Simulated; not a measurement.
# Mn3B4: a trial structure relaxed

Aim: relax Mn3B4 from this start, structure reported for this formula (Immm, No. 71), and see where it ends.

Computed with an electronic-structure code (DFT PBE, scalar-relativistic, plane waves, PAW, unless a step's input says otherwise).

## 1. The structure to begin with

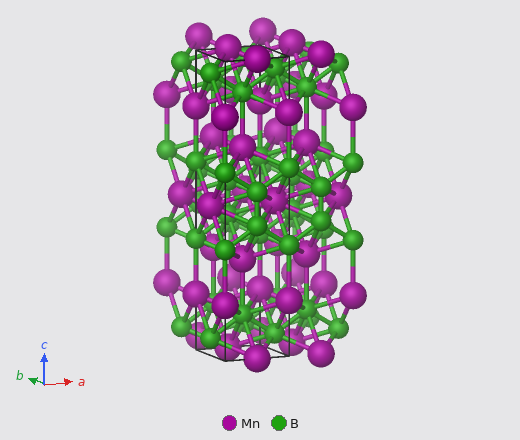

Start, viewed slightly off an axis; manganese purple, boron green. 2×2×1 cells are drawn. Atoms on the faces are drawn again on the opposite ones. The cell drawn here is the conventional one.

Coordinates:

```cif
data_structure
_symmetry_space_group_name_H-M 'Immm'
_symmetry_Int_Tables_number 71
_cell_length_a 2.9600
_cell_length_b 3.0320
_cell_length_c 12.8600
_cell_angle_alpha 90.000
_cell_angle_beta 90.000
_cell_angle_gamma 90.000
_cell_volume 115.41
loop_
_atom_site_label
_atom_site_type_symbol
_atom_site_symmetry_multiplicity
_atom_site_Wyckoff_symbol
_atom_site_fract_x
_atom_site_fract_y
_atom_site_fract_z
_atom_site_occupancy
Mn1 Mn 4 i 0.00000 0.00000 0.81400 1
Mn2 Mn 2 b 0.50000 0.00000 0.00000 1
B1 B 4 j 0.50000 0.00000 0.55700 1
B2 B 4 i 0.00000 0.00000 0.62900 1
```

## 2. Quick check of gap, pressure and forces

Input file input.yaml:

```yaml
crystal:
  lattice:
    - [-1.48, 1.516, 6.43]
    - [1.48, -1.516, 6.43]
    - [1.48, 1.516, -6.43]
  atoms:
    - { symbol: Mn, position: [0.814, 0.814, 0.0], spin: 4.0 }
    - { symbol: Mn, position: [0.186, 0.186, 0.0], spin: 4.0 }
    - { symbol: Mn, position: [0.0, 0.5, 0.5], spin: 4.0 }
    - { symbol: B, position: [0.557, 0.057, 0.5] }
    - { symbol: B, position: [0.443, 0.943, 0.5] }
    - { symbol: B, position: [0.629, 0.629, 0.0] }
    - { symbol: B, position: [0.371, 0.371, 0.0] }
basis:
  ecutwfc: 420
kpoints:
  mp_grid: { grid: [8, 8, 8] }
hamiltonian:
  xc: pbe
scf:
  occupations: { method: gaussian, width: 0.1 }
  lower_state_search: "off"
output:
  forces: true
  stress: true
  eigenvalues: true
  populations: true
magnetization:
  spin_polarized: true
```

Launch:

```bash
> dft run input.yaml --threads 4 --pin off --max-ram 10240MiB --backend cpu --events-out ev --progress --plain --runs-dir out
```

The log of the run:

```text
[... 45 lines left out ...]
SCF 1 converged in 14 iterations: F = -12322.037996 eV  dr2 = 8.05e-8
SCF converged after 14 iterations
Magnetization: 6.1406 μB (31.5703 up, 25.4297 down)
Absolute magnetization: 6.7620 μB (∫|ρ↑−ρ↓|, with the PAW one-centre terms)
Spin contamination: 0.1263 ħ² per cell (⟨S²⟩ above its minimum at these occupations)
Per-site moments (μB) at R_I (Å): [(2.1893300373042934, 0.9247707515679562), (2.1893300373042934, 0.9247707515679562), (1.66818829884421, 0.9247707515679562), (-0.006520569490299543, 0.6047414999999999), (-0.0065205694902996025, 0.6047414999999999), (-0.06363041481956083, 0.7201318916448569), (-0.06363041481956071, 0.7201318916448571)]
Free energy (F): -12322.037996 eV
Harris-Foulkes:  -12322.037996 eV  (|F-HF|=6.52e-8)
Internal energy: -12322.020879 eV  (E = F + TS)
E sigma→0 (E₀):  -12322.029437 eV
Entropy (-TS):   -0.017116 eV (-2.445 meV/atom)
Fermi energy:    16.752152 eV
--- Per-component energies (eV) ---
  E_band       = -531.410334
  E_kinetic    = 1125.177419
  E_local      = -5739.243355  (includes V_loc(G=0)·N_el)
  E_nonlocal   = 768.378271
  E_hartree    = 2409.199929
  E_xc         = -476.102425
  E_vxc        = -597.933810  (∫ρ·V_xc dr)
  E_paw        = -4214.429257  (= ΣΔE_a)
  E_vpaw       = -906.168865  (= ΣTr[D̂ρ^β])
  E_aug_tail   = -0.000043  (compensation charges beyond the density's cutoff)
  E_ewald      = -6195.001417
  E_smearing   = -0.017116  (= −TS)
  E_closure    = -0.000000  (closes the sum)
  Σ components = -12322.037996   (vs F -12322.037996, Δ=0.00e0)
--- Forces (eV/Å), atoms counted from 1 ---
  atom   1  Mn     0.00000000     0.00000000     0.24873453
  atom   2  Mn     0.00000000     0.00000000    -0.24873453
  atom   3  Mn     0.00000000     0.00000000    -0.00000000
  atom   4  B      0.00000000     0.00000000     6.06129761
  atom   5  B      0.00000000     0.00000000    -6.06129761
  atom   6  B      0.00000000     0.00000000     1.72353957
  atom   7  B      0.00000000     0.00000000    -1.72353957
  max |Σ_I F_I| component: 2.22e-16 eV/Å
--- Stress (GPa, compression-positive) ---
       -2.280911       0.000000       0.000000
        0.000000      -9.596692       0.000000
        0.000000       0.000000      16.517944
  P = ⅓ Tr σ = 1.5468 GPa (15.468 kbar)
--- Band table (eV; the first three rows and the last of 190) ---
  k-point 0 ↑: bands = ["-63.7809", "-63.5730", "-63.5358", "-32.6713", "-32.5283", "-32.4508", "-32.3980", "-32.3147", "-32.2995", "-32.2667", "-32.2259", "-32.2154", "2.2302", "5.4256", "7.2171", "11.7381", "12.1560", "12.6864", "12.7738", "12.9412", "12.9937", "13.0215", "13.1647", "13.9470", "15.0545", "15.1882", "15.4165", "15.4797", "15.8869", "16.1385", "16.5975", "17.0336", "17.5184", "17.5413", "19.2934", "19.4164", "21.9697", "23.6962", "23.8004", "24.1288", "24.7265", "25.5015"]
  k-point 1 ↑: bands = ["-63.7794", "-63.5690", "-63.5372", "-32.6794", "-32.5400", "-32.4510", "-32.3933", "-32.3257", "-32.3073", "-32.2556", "-32.2385", "-32.2247", "2.6572", "5.7035", "7.6688", "10.9485", "11.7880", "11.8323", "12.5179", "12.5904", "13.1025", "13.4433", "13.6083", "13.9106", "14.7242", "15.2786", "15.3890", "15.4146", "15.8332", "15.9905", "16.5001", "16.7673", "17.3444", "17.9228", "19.1579", "19.4144", "21.8739", "23.4759", "24.5993", "24.8119", "25.5052", "25.7605"]
  k-point 2 ↑: bands = ["-63.7758", "-63.5592", "-63.5406", "-32.6986", "-32.5662", "-32.4472", "-32.3842", "-32.3464", "-32.3192", "-32.2763", "-32.2453", "-32.2391", "3.8092", "6.4751", "8.5370", "9.7143", "10.8048", "10.9879", "12.2842", "12.5563", "12.8383", "13.0875", "13.5849", "13.6981", "13.8500", "15.3590", "15.5688", "15.7165", "15.9811", "16.2321", "16.3034", "16.7846", "17.3604", "18.1296", "18.8906", "19.7621", "21.2422", "23.0108", "23.4806", "25.0769", "26.2055", "26.7169"]
  k-point 94 ↓: bands = ["-61.8340", "-61.0174", "-60.9765", "-30.7860", "-30.6293", "-30.5194", "-29.9013", "-29.8935", "-29.8039", "-29.7816", "-29.7184", "-29.6273", "2.4341", "4.7648", "8.5330", "11.2890", "12.9743", "13.3744", "13.5948", "13.6417", "13.8485", "14.0385", "14.5341", "16.3272", "16.3637", "17.1776", "17.3144", "17.3613", "17.6217", "17.9554", "18.0323", "18.1098", "18.4375", "19.7098", "20.9487", "21.7814", "21.8717", "22.6427", "23.9599", "24.6190", "24.8999", "25.7965"]
--- Löwdin populations: 7 sites ---
  site symbol       q [e]    m [muB]
     0     Mn     14.2805     2.3810
     1     Mn     14.2805     2.3810
     2     Mn     14.1685     1.7721
     3      B      3.4383    -0.0198
     4      B      3.4383    -0.0198
     5      B      3.5707    -0.1626
     6      B      3.5707    -0.1626
  spilling = 0.004427 (of n_electrons = 57.000000)
```

Run time: 12 s. Hardware: 4 threads of Intel Xeon Platinum 8488C (Sapphire Rapids), shared host; peak memory 0.65 GiB.

Per atom:

| atom | moment in the atom's sphere (μB) | Löwdin electrons |
| --- | --- | --- |
| Mn1 | 2.19 | 14.28 |
| Mn2 | 2.19 | 14.28 |
| Mn3 | 1.67 | 14.17 |
| B4 | -0.01 | 3.44 |
| B5 | -0.01 | 3.44 |
| B6 | -0.06 | 3.57 |
| B7 | -0.06 | 3.57 |

The Löwdin counts miss 0.25 of the 57 electrons, which the atomic orbitals do not span, so they are no charges.

The probe gives pressure 1.5 GPa, largest force 6.06 eV/Å, gap on this mesh none (metal). Stress or forces are large, so a loose relaxation on a coarse mesh comes first.

(Continued in part 2 of 3.)
